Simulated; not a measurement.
# CeAl3Cu (I4mm): electron–phonon coupling and resistivity

Aim: how strongly do electrons couple to phonons in CeAl3Cu (I4mm), and what resistivity does that give?

Method: DFT PBEsol, scalar-relativistic, plane waves, PAW, the trivalent lanthanide norm-conserving with 4f in the core; PAW set nc+soft_1.

**What experiment says.**

For CeCuAl3 (literature value), “Single crystal growth of CeTAl3 (T = Cu, Ag, Au, Pd and Pt)” (2016, arxiv:1604.03146) quotes earlier work: Sommerfeld coefficient γ (electronic specific heat coefficient) 140 mJ/(mol K²).

### Step 1. The structure

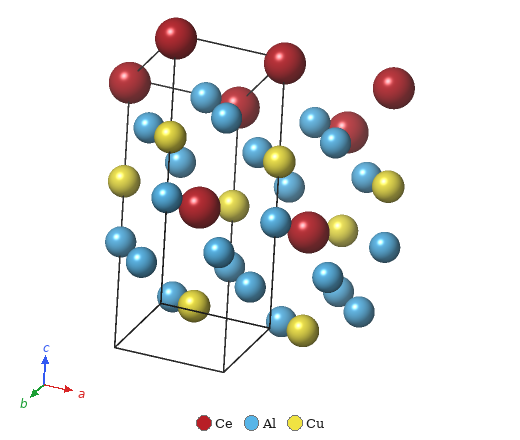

Start, viewed from a free direction; cerium red, aluminium blue, copper yellow. 2×1×1 cells are drawn. This picture shows the conventional cell, with its axes. Some periodic images of atoms are drawn too.

### Step 2. Relaxing cell and atoms

Lattice constant and positions set the bands and the force constants, so the cell is relaxed first.

The input, input.yaml:

```yaml
crystal:
  lattice:
    - [-2.1133248, 2.1133248, 5.31179503]
    - [2.1133248, -2.1133248, 5.31179503]
    - [2.1133248, 2.1133248, -5.31179503]
  atoms:
    - { symbol: Ce, position: [0.98403421, 0.98403421, 0.0] }
    - { symbol: Al, position: [0.39268783, 0.39268783, 0.0] }
    - { symbol: Al, position: [0.23473363, 0.73473363, 0.5] }
    - { symbol: Al, position: [0.73473363, 0.23473363, 0.5] }
    - { symbol: Cu, position: [0.61810068, 0.61810068, 0.0] }
kpoints:
  mp_grid: { grid: [8, 8, 8] }
hamiltonian:
  xc: pbesol
  pseudopotentials:
    kind: paw
    paw:
      Ce: "pseudopotentials/pbe/nc/lanthanide_3plus/Ce.nc.paw"
      folder: soft_1
    xc_functional: pbe
scf:
  occupations: { method: gaussian, width: 0.1 }
output:
  forces: true
  stress: true
  eigenvalues: true
relax:
  adjacent_minimum: "off"
  f_tol: 0.005
  max_steps: 80
  cell: { stress_tol: 0.05 }
```

Launch:

```sh
$ dft run input.yaml --threads 8 --pin off --max-ram 20480MiB --backend cpu --events-out ev --progress --plain --runs-dir out
```

Numbers of over 12 decimals in the logs are rounded to 6 here.

The log of the run:

```text
basis.fft_grid_basis auto: the FFT boxes are laid along the combinations [[1, 0, 1], [0, 1, 1], [0, 0, 1]] of the cell's own vectors, 4.227, 4.227 and 6.095 Å long. The dense box has 36×36×54 points. Along the cell's own vectors, as sized, it would have 54×54×54, 2.25 times as many. Of the 8 symmetry operations that the crystal satisfies within crystal.symmetry.tolerance (time reversal apart; of a slab, those that ke [...]
Ce: read from a norm-conserving record beside PAW files; such a site has no one-centre terms, and under a hybrid no exact exchange with its core (scaled_semilocal), whatever hamiltonian.pseudopotentials.frozen_core_exchange says
Engine: dft, aarch64-unknown-linux-gnu
Pseudopotentials: kind: paw
Pseudopotential: Ce, nc, valence charge 11, recommended cutoff 653.07327 eV (normal), <dir>
Pseudopotential: Al, paw, valence charge 3, recommended cutoff 420 eV (normal), soft_1/Al.paw
Pseudopotential: Cu, paw, valence charge 19, recommended cutoff 420 eV (normal), soft_1/Cu.paw
Functional definition: PBEsol
  exchange = pbesol_x
  correlation = pbesol_c
Crystal: 5 atoms, lattice volume = 94.893 Å³
Basis set: ecut = 653.07327 eV, 3591 PW (Γ), FFT grids on a1+a3, a2+a3, a3, exchange–correlation on 72×72×108 points (8 copies of the dense FFT grid, shifted against one another)
Bands: 25, of which v1, the nominal top of the filled ones, is band 20 counted from 1 (19 counted from 0)
Symmetry: 8 space group operations
Space group: I4mm (ITA 107), of the structure as read, at distance tolerance 4.6e-5 Å
k-points: 59 of 512 (time reversal used)
Non-local potential: Ce, projectors of the file, l = 0: 2, l = 1: 2, l = 2: 2, l = 3: 1
Non-local potential: Al, projectors of the file, l = 0: 2, l = 1: 2, l = 2: 1
Non-local potential: Cu, projectors of the file, l = 0: 3, l = 1: 2, l = 2: 3, l = 3: 1
PAW form: soft (Blöchl's): semilocal exchange-correlation on the pseudo side does not see the compensation charge
PAW frozen core: Al, regenerated for the run's functional, and the local potential with it (the file was generated under x = pbe(κ = 0.804, μ = 0.219515), c = pbe(β = 0.066725))
PAW frozen core: Cu, regenerated for the run's functional, and the local potential with it (the file was generated under x = pbe(κ = 0.804, μ = 0.219515), c = pbe(β = 0.066725))
PAW one-centre angular grid: Al, 110 points (default); XC on 64 Gauss nodes
PAW one-centre angular grid: Cu, 590 points (default); XC on 64 Gauss nodes
Initial density: superposition of atomic densities (chi_scale 0.1, normalization cell, long waves kept (reshape's long-wave potential 0.00 eV rms))
Initial wavefunctions: pseudopotential atomic-orbital guess
Functional: x = pbesol(κ = 0.804, μ = 0.123457), c = pbesol(β = 0.046)
SCF iter   1: F=—  HF=-9153.821589 eV  |F-HF|=—  |Δ(HF+E_count)|=         —  Δρ=7.50e-1  dr2=4.71e2  ethr=3.10e-3  ⟨swp⟩=6.2  Hψ=6795  notcnv=0
preconditioner: auto → Kerker (q_TF=auto, 2.353 Å⁻¹)  [metal: Δε(μ)=0.014 eV  Ē_g=8.348 eV  σ=0.100 eV  W_gap=0.08  n_scr=22 (ndim 8)  ℏωp=20.5 eV  f_vac=0.000  D(μ)=6.34/eV (n_scr^D=76)]
SCF iter   2: F=—  HF=-9139.014062 eV  |F-HF|=—  |Δ(HF+E_count)|=    1.48e1  Δρ=2.73e-1  dr2=6.33e1  ethr=3.10e-3  ⟨swp⟩=4.9  Hψ=4448  notcnv=0  defer=20
SCF iter   3: F=—  HF=-9136.388002 eV  |F-HF|=—  |Δ(HF+E_count)|=    2.63e0  Δρ=1.01e-1  dr2=1.08e1  ethr=3.10e-3  ⟨swp⟩=3.0  Hψ=2851  notcnv=0  defer=53
SCF iter   4: F=—  HF=-9135.748982 eV  |F-HF|=—  |Δ(HF+E_count)|=   6.39e-1  Δρ=5.39e-2  dr2=3.16e0  ethr=3.10e-3  ⟨swp⟩=2.5  Hψ=2558  notcnv=0  defer=62
SCF iter   5: F=—  HF=-9135.549948 eV  |F-HF|=—  |Δ(HF+E_count)|=   1.99e-1  Δρ=3.57e-2  dr2=1.48e0  ethr=3.10e-3  ⟨swp⟩=1.9  Hψ=1578  notcnv=0  defer=63
SCF iter   6: F=—  HF=-9135.392220 eV  |F-HF|=—  |Δ(HF+E_count)|=   1.58e-1  Δρ=1.84e-2  dr2=3.49e-1  ethr=3.10e-3  ⟨swp⟩=2.0  Hψ=2164  notcnv=0  defer=65
SCF iter   7: F=—  HF=-9135.350649 eV  |F-HF|=—  |Δ(HF+E_count)|=   4.16e-2  Δρ=6.33e-3  dr2=3.59e-2  ethr=8.96e-4  ⟨swp⟩=2.3  Hψ=1842  notcnv=0  defer=65
SCF iter   8: F=—  HF=-9135.346608 eV  |F-HF|=—  |Δ(HF+E_count)|=   4.04e-3  Δρ=9.43e-4  dr2=9.06e-4  ethr=9.21e-5  ⟨swp⟩=2.1  Hψ=2311  notcnv=0  defer=64
SCF iter   9: F=—  HF=-9135.346606 eV  |F-HF|=—  |Δ(HF+E_count)|=   2.02e-6  Δρ=7.36e-4  dr2=4.93e-4  ethr=2.32e-6  ⟨swp⟩=2.4  Hψ=2001  notcnv=0  defer=64
SCF iter  10: F=—  HF=-9135.346540 eV  |F-HF|=—  |Δ(HF+E_count)|=   6.64e-5  Δρ=2.19e-4  dr2=4.20e-5  ethr=1.27e-6  ⟨swp⟩=1.5  Hψ=1604  notcnv=0  defer=64
SCF iter  11: F=—  HF=-9135.346578 eV  |F-HF|=—  |Δ(HF+E_count)|=   3.81e-5  Δρ=2.29e-5  dr2=3.89e-7  ethr=1.08e-7  ⟨swp⟩=2.0  Hψ=1776  notcnv=0  defer=64
SCF iter  12: F=—  HF=-9135.346578 eV  |F-HF|=—  |Δ(HF+E_count)|=   7.89e-8  Δρ=1.15e-5  dr2=1.15e-7  ethr=2.56e-10  ⟨swp⟩=11.7  Hψ=8210  notcnv=0
SCF iter  13: F=-9135.346578 eV  HF=-9135.346578 eV  |F-HF|=6.15e-9  |Δ(HF+E_count)|=   1.57e-8  Δρ=2.73e-6  dr2=6.75e-9  ethr=2.56e-10  ⟨swp⟩=3.7  Hψ=4117  notcnv=0
SCF 1 converged in 13 iterations: F = -9135.346578 eV  dr2 = 6.75e-9
  greatest PAW one-centre occupation: 1.000 electrons in one spin orbital (limit 2), on the Cu atom at site 4 (counted from 0), in its partial waves of l = 0
relax step   1: F+E_penalty+E_count = -9135.34657810 eV  Δ(F+E_penalty+E_count) = +0.000e0 eV  max|allowed force component| = 1.644e-1 eV/Å  Δτ_max = 0.0000 Å  P = +0.084 GPa  Ω = 94.893 Å³  (13 SCF iters, dr2 threshold 1.00e-7 eV, accepted)
Crystal: 5 atoms, lattice volume = 95.147 Å³
Basis set: ecut = 653.07327 eV, 3599 PW (Γ), FFT grids on a1+a3, a2+a3, a3, exchange–correlation on 72×72×108 points (8 copies of the dense FFT grid, shifted against one another)
Initial density: handed on by an earlier stage of this run
Initial wavefunctions: those handed on with the density
iter 1 solved again at ethr=5.28e-5 eV; its pass at ethr=3.10e-3 eV (dr2=2.06e-2 eV) is discarded
SCF iter   1: F=—  HF=-9135.354029 eV  |F-HF|=—  |Δ(HF+E_count)|=         —  Δρ=2.44e-3  dr2=2.08e-2  ethr=5.28e-5  ⟨swp⟩=1.0  Hψ=6843  notcnv=0
preconditioner: auto → Kerker (q_TF=auto, 2.351 Å⁻¹)  [metal: Δε(μ)=0.013 eV  Ē_g=8.864 eV  σ=0.100 eV  W_gap=0.07  n_scr=22 (ndim 8)  ℏωp=20.5 eV  f_vac=0.000  D(μ)=0.97/eV (n_scr^D=2)]
SCF iter   2: F=—  HF=-9135.351176 eV  |F-HF|=—  |Δ(HF+E_count)|=   2.85e-3  Δρ=1.91e-3  dr2=8.70e-3  ethr=5.28e-5  ⟨swp⟩=1.1  Hψ=1478  notcnv=0
SCF iter   3: F=—  HF=-9135.351801 eV  |F-HF|=—  |Δ(HF+E_count)|=   6.25e-4  Δρ=4.54e-3  dr2=1.51e-2  ethr=2.23e-5  ⟨swp⟩=2.0  Hψ=2549  notcnv=0
SCF iter   4: F=—  HF=-9135.348714 eV  |F-HF|=—  |Δ(HF+E_count)|=   3.09e-3  Δρ=4.01e-4  dr2=1.26e-4  ethr=2.23e-5  ⟨swp⟩=2.1  Hψ=2106  notcnv=0
SCF iter   5: F=—  HF=-9135.348733 eV  |F-HF|=—  |Δ(HF+E_count)|=   1.84e-5  Δρ=1.04e-4  dr2=1.25e-5  ethr=3.23e-7  ⟨swp⟩=2.5  Hψ=2741  notcnv=0
SCF iter   6: F=—  HF=-9135.348730 eV  |F-HF|=—  |Δ(HF+E_count)|=   2.90e-6  Δρ=3.42e-5  dr2=6.75e-7  ethr=3.22e-8  ⟨swp⟩=2.1  Hψ=2090  notcnv=0
SCF iter   7: F=-9135.348730 eV  HF=-9135.348730 eV  |F-HF|=1.02e-7  |Δ(HF+E_count)|=   3.49e-7  Δρ=2.15e-5  dr2=3.21e-7  ethr=1.28e-9  ⟨swp⟩=6.7  Hψ=7002  notcnv=0
SCF 2 converged in 7 iterations: F = -9135.348730 eV  dr2 = 3.21e-7
relax step   2: F+E_penalty+E_count = -9135.34873004 eV  Δ(F+E_penalty+E_count) = -2.152e-3 eV  max|allowed force component| = 9.680e-2 eV/Å  Δτ_max = 0.0415 Å  P = -0.152 GPa  Ω = 95.147 Å³  energy of the carried Pulay correction = -4.546e-6 eV  (7 SCF iters, dr2 threshold 5.00e-7 eV, accepted)
Crystal: 5 atoms, lattice volume = 95.000 Å³
iter 1 solved again at ethr=7.76e-6 eV; its pass at ethr=3.10e-3 eV (dr2=3.03e-3 eV) is discarded
SCF iter   1: F=—  HF=-9135.350572 eV  |F-HF|=—  |Δ(HF+E_count)|=         —  Δρ=1.03e-3  dr2=3.04e-3  ethr=7.76e-6  ⟨swp⟩=1.6  Hψ=6768  notcnv=0
preconditioner: auto → Kerker (q_TF=auto, 2.352 Å⁻¹)  [metal: Δε(μ)=0.011 eV  Ē_g=8.841 eV  σ=0.100 eV  W_gap=0.06  n_scr=22 (ndim 8)  ℏωp=20.5 eV  f_vac=0.000  D(μ)=0.95/eV (n_scr^D=2)]
SCF iter   2: F=—  HF=-9135.350196 eV  |F-HF|=—  |Δ(HF+E_count)|=   3.77e-4  Δρ=8.81e-4  dr2=1.26e-3  ethr=7.76e-6  ⟨swp⟩=2.1  Hψ=1759  notcnv=0
SCF iter   3: F=—  HF=-9135.350109 eV  |F-HF|=—  |Δ(HF+E_count)|=   8.68e-5  Δρ=1.14e-3  dr2=1.35e-3  ethr=3.22e-6  ⟨swp⟩=2.3  Hψ=2317  notcnv=0
SCF iter   4: F=—  HF=-9135.349832 eV  |F-HF|=—  |Δ(HF+E_count)|=   2.77e-4  Δρ=1.90e-4  dr2=2.83e-5  ethr=3.22e-6  ⟨swp⟩=2.0  Hψ=1970  notcnv=0
SCF iter   5: F=—  HF=-9135.349872 eV  |F-HF|=—  |Δ(HF+E_count)|=   3.98e-5  Δρ=4.42e-5  dr2=1.20e-6  ethr=7.26e-8  ⟨swp⟩=2.3  Hψ=2278  notcnv=0
SCF iter   6: F=-9135.349872 eV  HF=-9135.349872 eV  |F-HF|=5.26e-8  |Δ(HF+E_count)|=   1.11e-7  Δρ=2.30e-5  dr2=2.61e-7  ethr=1.28e-9  ⟨swp⟩=6.1  Hψ=6892  notcnv=0
SCF 3 converged in 6 iterations: F = -9135.349872 eV  dr2 = 2.61e-7
relax step   3: F+E_penalty+E_count = -9135.34987203 eV  Δ(F+E_penalty+E_count) = -1.142e-3 eV  max|allowed force component| = 8.810e-3 eV/Å  Δτ_max = 0.0155 Å  P = -0.024 GPa  Ω = 95.000 Å³  energy of the carried Pulay correction = -1.918e-6 eV  (6 SCF iters, dr2 threshold 5.00e-7 eV, accepted)
[...]
relax step   4: F+E_penalty+E_count = -9135.34984845 eV  Δ(F+E_penalty+E_count) = +2.358e-5 eV  max|allowed force component| = 2.552e-2 eV/Å  Δτ_max = 0.0034 Å  P = +0.014 GPa  Ω = 94.963 Å³  energy of the carried Pulay correction = -1.261e-6 eV  (7 SCF iters, dr2 threshold 6.43e-9 eV, rejected (line search))
[...]
relax step   5: F+E_penalty+E_count = -9135.34988789 eV  Δ(F+E_penalty+E_count) = -1.585e-5 eV  max|allowed force component| = 2.401e-3 eV/Å  Δτ_max = 0.0013 Å  P = -0.002 GPa  Ω = 94.978 Å³  energy of the carried Pulay correction = -1.529e-6 eV  (9 SCF iters, accepted)
Initial wavefunctions: pseudopotential atomic-orbital guess (no wavefunctions were taken with the density)
iter 1 solved again at ethr=1.34e-7 eV; its pass at ethr=3.10e-3 eV (dr2=5.23e-5 eV) is discarded
SCF iter   1: F=—  HF=-9135.349851 eV  |F-HF|=—  |Δ(HF+E_count)|=         —  Δρ=4.54e-5  dr2=2.60e-8  ethr=1.34e-7  ⟨swp⟩=3.0  Hψ=10953  notcnv=0
preconditioner: auto → Kerker (q_TF=auto, 2.352 Å⁻¹)  [metal: Δε(μ)=0.013 eV  Ē_g=8.852 eV  σ=0.100 eV  W_gap=0.07  n_scr=22 (ndim 8)  ℏωp=20.5 eV  f_vac=0.000  D(μ)=0.96/eV (n_scr^D=2)]
SCF iter   2: F=—  HF=-9135.349890 eV  |F-HF|=—  |Δ(HF+E_count)|=   3.85e-5  Δρ=2.29e-5  dr2=6.80e-9  ethr=6.66e-11  ⟨swp⟩=3.0  Hψ=3173  notcnv=0
SCF iter   3: F=—  HF=-9135.349889 eV  |F-HF|=—  |Δ(HF+E_count)|=   4.66e-7  Δρ=4.48e-6  dr2=1.17e-8  ethr=1.74e-11  ⟨swp⟩=2.0  Hψ=2536  notcnv=0  recentre
SCF iter   4: F=—  HF=-9135.349889 eV  |F-HF|=—  |Δ(HF+E_count)|=   2.79e-9  Δρ=4.10e-7  dr2=1.02e-10  ethr=1.74e-11  ⟨swp⟩=2.0  Hψ=1931  notcnv=0
SCF iter   5: F=-9135.349889 eV  HF=-9135.349889 eV  |F-HF|=1.82e-12  |Δ(HF+E_count)|=  1.09e-11  Δρ=4.27e-8  dr2=7.52e-13  ethr=1.00e-12  ⟨swp⟩=4.4  Hψ=4957  notcnv=0
SCF 6 converged in 5 iterations: F = -9135.349889 eV  dr2 = 7.52e-13
relax step   6: F+E_penalty+E_count = -9135.34988919 eV  Δ(F+E_penalty+E_count) = -1.306e-6 eV  max|allowed force component| = 2.400e-3 eV/Å  Δτ_max = 0.0000 Å  P = -0.002 GPa  Ω = 94.978 Å³  stress off target by 5.45e-3 GPa  SCF on the basis re-selected at this cell (its energy is not comparable with the rows above)  (5 SCF iters)
basis re-selected at this cell: Δ(F+E_penalty+E_count) = -1.306e-6 eV, ΔP = +0.000 GPa vs the last step (what re-selecting the basis moved, of the pressure what is left beyond the Pulay correction that the steps carried, after the strain that the cell walked since its last selection, with what the two solves' SCF thresholds leave and, on support functions, any second-order correction that the steps lacked; it is no m [...]
SCF converged after 5 iterations
Free energy (F): -9135.349889 eV
Harris-Foulkes:  -9135.349889 eV  (|F-HF|=1.82e-12)
Internal energy: -9135.345096 eV  (E = F + TS)
E sigma→0 (E₀):  -9135.347493 eV
Entropy (-TS):   -0.004793 eV (-0.959 meV/atom)
Fermi energy:    9.952649 eV
--- Per-component energies (eV) ---
  E_band       = -509.776929
  E_kinetic    = 557.917165
  E_local      = -7138.076743  (includes V_loc(G=0)·N_el)
  E_nonlocal   = 981.991458
  E_hartree    = 3091.121763
  E_xc         = -401.810679
  E_vxc        = -348.414061  (∫ρ·V_xc dr)
  E_paw        = -3146.278807  (= ΣΔE_a)
  E_vpaw       = -745.438566  (= ΣTr[D̂ρ^β])
  E_aug_tail   = 0.000361  (compensation charges beyond the density's cutoff)
  E_ewald      = -3080.473235
  E_core_change = 0.263620  (= ΣΔE_core)
  E_smearing   = -0.004793  (= −TS)
  E_closure    = -0.000000  (closes the sum)
  Σ components = -9135.349889   (vs F -9135.349889, Δ=0.00e0)
--- Forces (eV/Å), atoms counted from 1 ---
  atom   1  Ce     0.00000000     0.00000000    -0.00020131
  atom   2  Al     0.00000000    -0.00000000    -0.00087020
  atom   3  Al    -0.00000000     0.00000000    -0.00066464
  atom   4  Al     0.00000000    -0.00000000    -0.00066464
  atom   5  Cu    -0.00000000     0.00000000     0.00240042
  max |Σ_I F_I| component: 3.63e-7 eV/Å
--- Stress (GPa, compression-positive) ---
       -0.000093      -0.000000       0.000000
       -0.000000      -0.000093      -0.000000
        0.000000      -0.000000      -0.005450
  P = ⅓ Tr σ = -0.0019 GPa (-0.019 kbar)
--- Band table (eV; the first three rows and the last of 59) ---
  k-point 0: bands = [... 16 lower, 8.4852, 8.4852, 9.0337, 10.8643, 11.8304, 11.9176, 11.9176, 12.7413, ... 1 higher]
  k-point 1: bands = [... 16 lower, 7.7002, 8.7974, 9.2881, 10.1577, 11.6603, 12.0172, 12.6261, 13.5245, ... 1 higher]
  k-point 2: bands = [... 16 lower, 7.1497, 8.6514, 8.9180, 9.0715, 12.3147, 12.8348, 13.3763, 13.4318, ... 1 higher]
  k-point 58: bands = [... 16 lower, 8.8519, 8.8519, 10.0569, 10.9001, 11.0381, 11.0381, 12.8444, 13.0293, ... 1 higher]
--- Relaxed structure (5 steps of the walk, 4 accepted, 1 SCFs on fresh bases) ---
  F+E_penalty+E_count = -9135.34988919 eV   max|allowed force component| = 2.400e-3 eV/Å   (the final SCF, on the basis selected at the relaxed cell)
  cell:  # Å, volume = 94.9782 Å³
    - [-2.115839, 2.115839, 5.303946]
    - [2.115839, -2.115839, 5.303946]
    - [2.115839, 2.115839, -5.303946]
  atoms:
    - { symbol: Ce, position: [0.986369, 0.986369, 0] }
    - { symbol: Al, position: [0.392579, 0.392579, 0] }
    - { symbol: Al, position: [0.233760, 0.733760, 0.500000] }
    - { symbol: Al, position: [0.733760, 0.233760, 0.500000] }
    - { symbol: Cu, position: [0.617823, 0.617823, 0] }
```

The job ended after 23 s (8 threads of Arm Neoverse V1, shared host; peak memory 0.7 GiB; 2.9 min of CPU time).

The files freeze the 4f shell of Ce into the core, so its moment is left out.

Relaxation path:

| step | energy less that of the first step (eV) | largest force component (eV/Å) | pressure (GPa) | volume (Å³) |
| --- | --- | --- | --- | --- |
| 1 | 0.0000 | 0.1644 | 0.08 | 94.89 |
| 2 | -0.0022 | 0.0968 | -0.15 | 95.15 |
| 3 | -0.0033 | 0.0088 | -0.02 | 95.00 |
| 4 | -0.0033 | 0.0255 | 0.01 | 94.96 |
| 5 | -0.0033 | 0.0024 | 0.00 | 94.98 |
| 6* | -0.0033 | 0.0024 | 0.00 | 94.98 |

Relaxation steps marked * repeat the geometry before them on a plane-wave basis chosen anew for their cell, so energy and pressure can jump there. Relaxation step 4 was tried and not accepted.

Forces are held to the 8 operations that the run works with; a distortion that breaks them can't arise in this run.

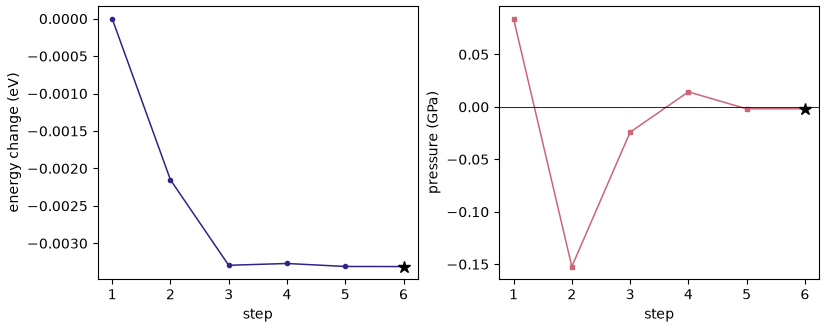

Energy and pressure along the relaxation. Stars mark steps on a basis chosen anew.

```
conventional cell, symmetrised  before   after  change
                         a (Å)   4.227   4.232  +0.1 %
                         b (Å)   4.227   4.232  +0.1 %
                         c (Å)  10.624  10.608  -0.1 %
              volume (Å³/atom)   18.98   19.00  +0.1 %
```

The atoms that moved most (Å, as changes of fractional coordinates times the final cell):

| atom | dx | dy | dz | length |
| --- | --- | --- | --- | --- |
| Ce1 | 0.000 | 0.000 | 0.025 | 0.025 |
| Al3 | 0.000 | 0.000 | -0.010 | 0.010 |
| Al4 | 0.000 | 0.000 | -0.010 | 0.010 |

This step gave:

```
pressure          : -0.001879 GPa
volume per atom   : 19.00 Å³/atom
metallic on mesh  : yes
gap on the k-mesh : 0 eV
```

The largest force is now 0.0024 eV/Å and the largest stress component 0.0055 GPa.

(Continued in part 2 of 3.)

[Logs are printed without paths, hosts, clocks, repeated set-up lines and the standing remarks that a program may print on its own settings, such as how far it seeks lower states.]

[Hosts, paths, dates, database ids (printed as entryN), source tags and the programs' standing remarks are cut or masked in the printed files.]
